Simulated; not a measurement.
# Diffusion barrier of Sn in TiAl, part 2 of 2

How high is the barrier in TiAl when Sn trades places with a neighbouring Ti vacancy? Supercell of 16 sites; relaxed ends, then a climbing-image band.

DFT PBE, scalar-relativistic, plane waves, PAW. The steps go on from the part before.

### Step 8. More of the same log: climbing-image band for the jump of Sn by 2.04 Å

Output, continued (excerpt; [...] marks lines left out):

```text
[...]
NEB image 2
[...]
SCF iter   1: F=—  HF=-25325.877001 eV  |F-HF|=—  |Δ(HF+E_count)|=         —  Δρ=2.99e-3  dr2=4.46e-2  ethr=4.04e-5  ⟨swp⟩=1.1  Hψ=8719  notcnv=0
[...]
NEB image 3
[...]
NEB image 4
[...]
NEB image 5
[...]
SCF iter   6: F=-25326.073563 eV  HF=-25326.073563 eV  |F-HF|=3.24e-8  |Δ(HF+E_count)|=   1.02e-7  Δρ=4.39e-6  dr2=8.17e-8  ethr=9.09e-11  ⟨swp⟩=5.0  Hψ=7593  notcnv=0
[...]
NEB image 1
NSCF: frozen V_eff on 32 k-points
NEB image 2
NSCF: frozen V_eff on 32 k-points
NEB image 4
NSCF: frozen V_eff on 32 k-points
NEB image 5
NSCF: frozen V_eff on 32 k-points
NEB image 3
NSCF: frozen V_eff on 32 k-points
[...]
NEB iter   3: max|band force component| = 4.093e-2 eV/Å  barrier→ = 0.4030 eV  barrier← = 0.4030 eV  CI = image 3  Δτ_max = 0.0000 Å  (30 SCF iters)
SCF converged after 6 iterations
Free energy (F): -25325.767444 eV
[...]
E sigma→0 (E₀):  -25325.734718 eV
[...]
    - { symbol: Ti, position: [0.740719622219583, -0.012860745737880819, 0.2535803671569305] }
    - { symbol: Ti, position: [0.2845059711581966, 0.5172529887506799, 0.2672529837842596] }
    - { symbol: Ti, position: [0.715494024969906, 0.2327470090988014, -0.017252982658061217] }
    - { symbol: Al, position: [1.1709160270868318e-9, 0.46414906167713604, 0.4745749790602049] }
    - { symbol: Al, position: [0.4999999932838116, 0.25008606179020015, 0.24991393391653785] }
    - { symbol: Al, position: [4.006603512655757e-9, 0.7245749792081091, 0.2141490613947014] }
    - { symbol: Al, position: [3.7042853815917444e-9, 0.2858509430939865, 0.7754250202277774] }
    - { symbol: Al, position: [0.5000000022888791, -8.606338580362567e-5, 0.500086064692144] }
    - { symbol: Al, position: [0.5000000004851227, 0.4999139344597353, 8.606654735148332e-5] }
    - { symbol: Al, position: [1.3220603957513502e-9, 0.025425020997632143, 0.0358509413822914] }
    - { symbol: Al, position: [0.4999999990728403, 0.7500860622825813, 0.7499139331239324] }
```

Wall time 7.5 min (4 threads of Arm Neoverse V1, shared host); peak memory 2.8 GiB.

### Step 9. The band, image by image

Images 0 and 6 are the ends. Energies count from image 0; the path length is the program's own measure over all atoms.

```
image  path (Å)  energy (eV)    Sn1 x y z (Å)  band force (eV/Å)
    0     0.000       0.0000   4.23 1.02 2.04                  -
    1     0.342       0.0968   4.23 0.70 2.04              0.029
    2     0.684       0.2980   4.23 0.35 2.04              0.041
   3*     1.026       0.4030   4.23 0.00 2.04              0.029
    4     1.368       0.2980  4.23 -0.35 2.04              0.041
    5     1.710       0.0968  4.23 -0.70 2.04              0.029
    6     2.053       0.0000  4.23 -1.02 2.04                  -
```

The star marks the climbing image.

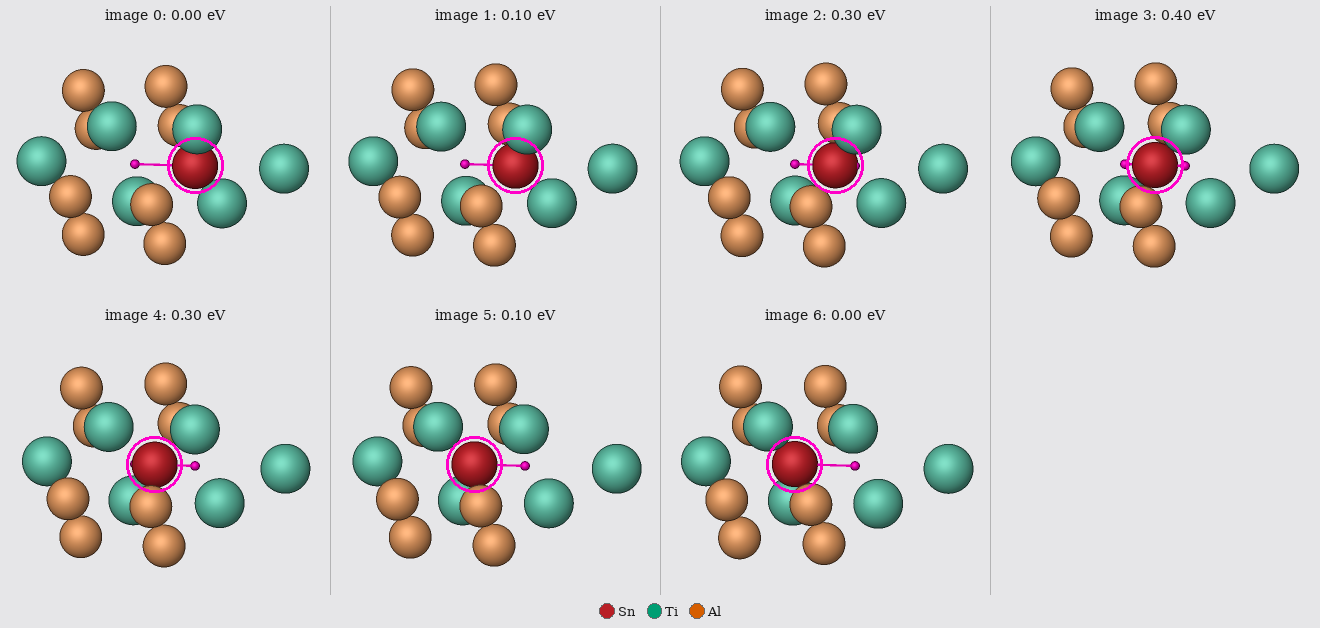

The images of the last band, seen slightly off an axis. Ringed: Sn1. The magenta line is the track of the ringed atom over the whole band, with dots at its ends. Each atom of the cell is drawn once, at one copy chosen for all pictures, so bonds across the cell's faces may be missing; the others are paled.

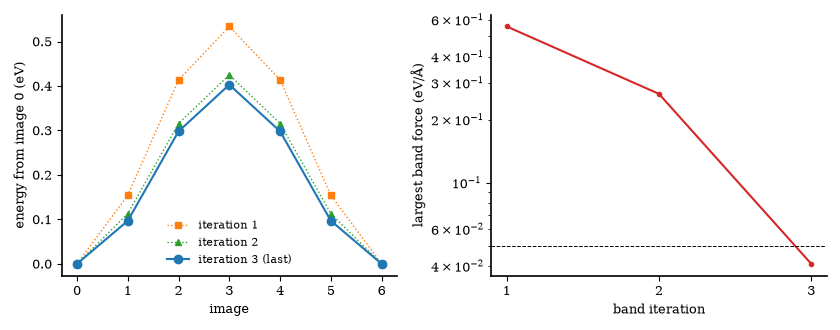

Left: energy of each image for early iterations and the last one (lines only join the points; early values far above the last band run off the scale). Right: the largest band force by iteration, with the threshold dashed.

How the highest energy settled:

```
iteration  highest image above image 0 (eV)  largest band force (eV/Å)
        1                            0.5339                      0.557
        2                            0.4252                      0.265
        3                            0.4030                      0.041
```

Positions of all images (Å):

```xyz
15
Lattice="0.000 5.643 -4.078 -5.643 0.000 4.078 5.643 0.000 4.078" Properties=species:S:1:pos:R:3 pbc="T T T" image=0 dE=0.0000
Sn    4.232    1.019    2.039
Ti    1.479    1.510    2.039
Ti   -4.301    1.510    2.039
Ti    1.376    4.269    2.039
Ti    1.445    4.269   -2.039
Ti   -1.411    1.460    2.039
Ti   -1.411    4.031   -2.039
Al    0.042    0.013    3.918
Al    0.002    2.877    0.065
Al   -2.864    0.013    3.918
Al    2.779    0.013    4.238
Al    2.820    2.877   -0.065
Al   -2.824    2.877    0.065
Al    0.042    0.013    0.160
Al    0.002    2.877    4.014
15
Lattice="0.000 5.643 -4.078 -5.643 0.000 4.078 5.643 0.000 4.078" Properties=species:S:1:pos:R:3 pbc="T T T" image=1 dE=0.0968
Sn    4.232    0.696    2.039
Ti    1.494    1.508    2.039
Ti   -4.316    1.508    2.039
Ti    1.344    4.242    2.039
Ti    1.477    4.242   -2.039
Ti   -1.411    1.522    2.039
Ti   -1.411    3.981   -2.039
Al    0.049    0.007    3.861
Al    0.002    2.858    0.040
Al   -2.870    0.007    3.861
Al    2.773    0.007    4.296
Al    2.819    2.858   -0.040
Al   -2.824    2.858    0.040
Al    0.049    0.007    0.217
Al    0.002    2.858    4.038
15
Lattice="0.000 5.643 -4.078 -5.643 0.000 4.078 5.643 0.000 4.078" Properties=species:S:1:pos:R:3 pbc="T T T" image=2 dE=0.2980
Sn    4.232    0.349    2.039
Ti    1.505    1.489    2.039
Ti   -4.326    1.489    2.039
Ti    1.328    4.212    2.039
Ti    1.494    4.212   -2.039
Ti   -1.411    1.566    2.039
Ti   -1.411    3.998   -2.039
Al    0.055    0.003    3.835
Al    0.001    2.840    0.021
Al   -2.877    0.003    3.835
Al    2.766    0.003    4.321
Al    2.821    2.840   -0.021
Al   -2.822    2.840    0.021
Al    0.055    0.003    0.243
Al    0.001    2.840    4.058
15
Lattice="0.000 5.643 -4.078 -5.643 0.000 4.078 5.643 0.000 4.078" Properties=species:S:1:pos:R:3 pbc="T T T" image=3 dE=0.4030
Sn    4.232    0.000    2.039
Ti    1.504    1.463    2.039
Ti   -4.325    1.463    2.039
Ti    1.318    4.180    2.039
Ti    1.504    4.180   -2.039
Ti   -1.411    1.606    2.039
Ti   -1.411    4.038   -2.039
Al    0.059    0.000    3.828
Al   -0.001    2.822    0.000
Al   -2.880    0.000    3.828
Al    2.763    0.000    4.328
Al    2.823    2.822    0.000
Al   -2.821    2.822    0.000
Al    0.059    0.000    0.250
Al   -0.001    2.822    4.078
15
Lattice="0.000 5.643 -4.078 -5.643 0.000 4.078 5.643 0.000 4.078" Properties=species:S:1:pos:R:3 pbc="T T T" image=4 dE=0.2980
Sn    4.232   -0.349    2.039
Ti    1.494    1.432    2.039
Ti   -4.315    1.432    2.039
Ti    1.317    4.154    2.039
Ti    1.505    4.154   -2.039
Ti   -1.411    1.646    2.039
Ti   -1.411    4.077   -2.039
Al    0.055   -0.003    3.835
Al    0.001    2.803   -0.021
Al   -2.877   -0.003    3.835
Al    2.766   -0.003    4.321
Al    2.821    2.803    0.021
Al   -2.822    2.803   -0.021
Al    0.055   -0.003    0.243
Al    0.001    2.803    4.099
15
Lattice="0.000 5.643 -4.078 -5.643 0.000 4.078 5.643 0.000 4.078" Properties=species:S:1:pos:R:3 pbc="T T T" image=5 dE=0.0968
Sn    4.232   -0.696    2.039
Ti    1.477    1.401    2.039
Ti   -4.299    1.401    2.039
Ti    1.328    4.135    2.039
Ti    1.494    4.135   -2.039
Ti   -1.411    1.662    2.039
Ti   -1.411    4.122   -2.039
Al    0.049   -0.007    3.861
Al    0.002    2.785   -0.040
Al   -2.870   -0.007    3.861
Al    2.773   -0.007    4.296
Al    2.819    2.785    0.040
Al   -2.824    2.785   -0.040
Al    0.049   -0.007    0.217
Al    0.002    2.785    4.118
15
Lattice="0.000 5.643 -4.078 -5.643 0.000 4.078 5.643 0.000 4.078" Properties=species:S:1:pos:R:3 pbc="T T T" image=6 dE=0.0000
Sn    4.232   -1.019    2.039
Ti    1.445    1.375    2.039
Ti   -4.267    1.375    2.039
Ti    1.343    4.133    2.039
Ti    1.479    4.133   -2.039
Ti   -1.411    1.612    2.039
Ti   -1.411    4.183   -2.039
Al    0.042   -0.013    3.918
Al    0.002    2.766   -0.065
Al   -2.864   -0.013    3.918
Al    2.779   -0.013    4.238
Al    2.820    2.766    0.065
Al   -2.824    2.766   -0.065
Al    0.042   -0.013    0.160
Al    0.002    2.766    4.143
```

### Step 10. Outcome

The summary covers parts 1 to 2.

| quantity | value |
| --- | --- |
| barrier forwards | 0.40 eV |
| barrier backwards | 0.40 eV |
| second end relative to first | 0.000 eV |
| highest image | 3 of 0 to 6, climbing |
| band iterations | 3 |
| neighbours of Sn at the start; at the top | 2 Ti at 2.80 Å, 4 Al at 2.82 Å, 1 Ti at 3.01 Å, 4 Al at 3.14 Å; 4 Al at 2.72 Å, 4 Ti at 3.10 Å |

In words: The top lies 0.40 eV above the first end, or 16 kT at room temperature; with a typical attempt rate of 10^13 per second that is roughly 10^6 events a second. The two ends lie within 1 meV of each other. The input switches the test of curvatures off, so the top was not shown to be a first-order saddle. The top still moved by 22 meV in the last iteration, which bounds the digits to trust. The small cell leaves errors of about a tenth of an eV.
